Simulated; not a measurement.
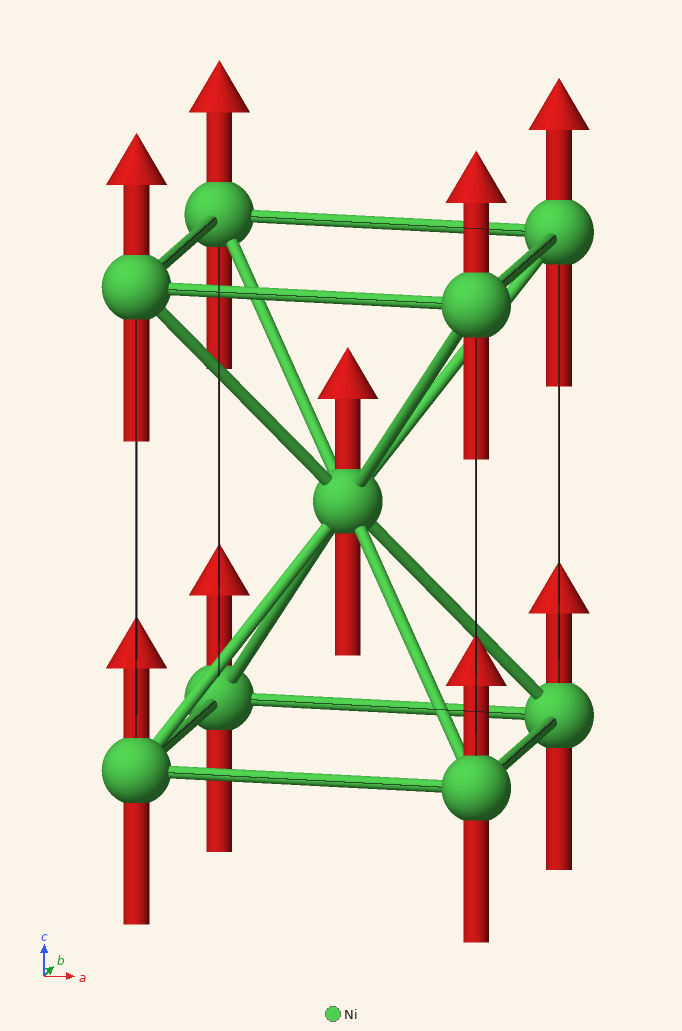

The figure gives a ball-and-stick picture of the atoms, viewed slightly off an axis. The lines enclose the simulation cell; boundary atoms appear with their images. Arrows are the site magnetic moments above 0.25 μB; longer means larger, and red and blue are up and down (without spin-orbit coupling the axis itself is arbitrary).

This is the state reached for Ni. All computed values are from the program, DFT, BLYP, plane waves (420 eV) with PAW, scalar-relativistic. Settings: a 20×20×14 sampling of the Brillouin zone, Fermi-Dirac smearing of 0.05 eV, collinear spins.

How are the moments ordered?

Answer. Ferromagnetic (within this cell). Site moments: 2 Ni +0.7 μB. The net spin moment of the whole cell is 1.3 μB.

Origin of the cell: a structure as deposited in the Crystallography Open Database. Earlier steps of the study may have refined or changed the cell and positions. An electronic-structure calculation with the program was run on it.

At this level of theory the cell isn't at rest (stretched, at -10 GPa), so its distances can differ from those at equilibrium, the more so the softer the solid, and its magnetic state may change on relaxation.

Cost: the BLYP equation of state behind this (2 atoms in its input) took 22 s on 4 threads (processor not recorded). The program was a development build.
